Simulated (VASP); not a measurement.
# Neighbours in CdSe, shell by shell

CdSe, cubic, space group Fm3̄m (No. 225), with a = 5.696 Å. The picture shows the structure after relaxing cell and atoms with r²SCAN in VASP.

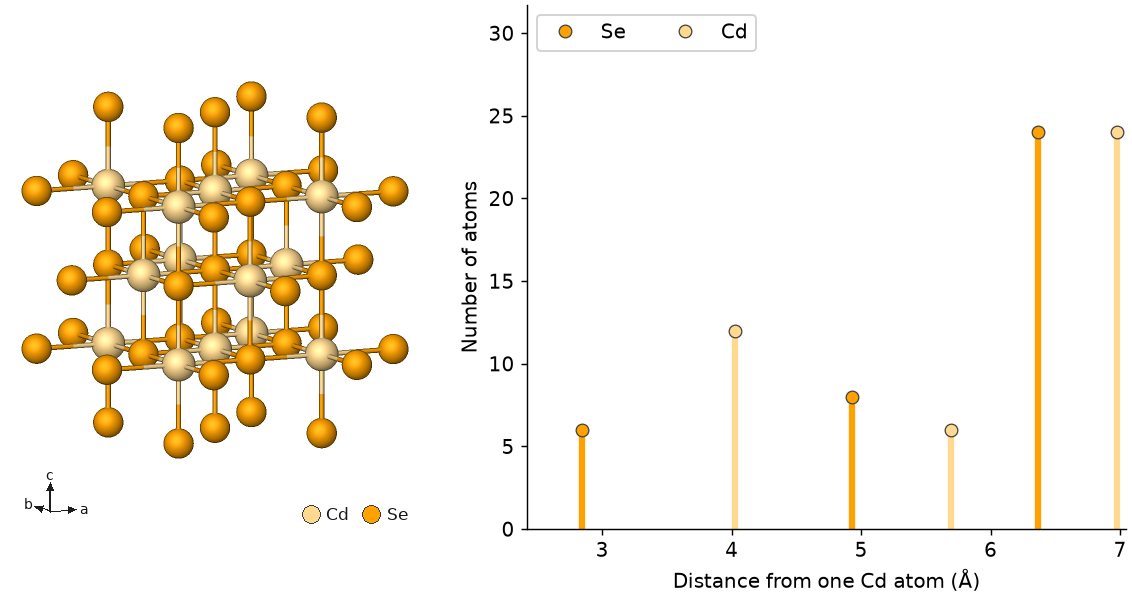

Counting outward from one Cd, the atoms come in shells: 6 Se at 2.85 Å, 12 Cd at 4.03 Å, 8 Se at 4.93 Å and 6 Cd at 5.70 Å. A pair distribution function has its peaks at these distances, each broadened by the atoms' motion. The nearest other Cd atoms lie 4.03 Å away, 1.41 times as far as the first shell.

| distance (Å) | element | atoms |
| --- | --- | --- |
| 2.848 | Se | 6 |
| 4.027 | Cd | 12 |
| 4.932 | Se | 8 |
| 5.696 | Cd | 6 |
| 6.368 | Se | 24 |
| 6.976 | Cd | 24 |

This is not the usual form of CdSe, which has the space group P6₃mc.

The run (VASP, cell relaxation, r2SCAN, CdSe, 2 atoms, k-mesh 14×14×14, cutoff 500 eV) took 1.9 min on 4 MPI ranks of Intel Xeon 6975P-C (Granite Rapids), shared host.
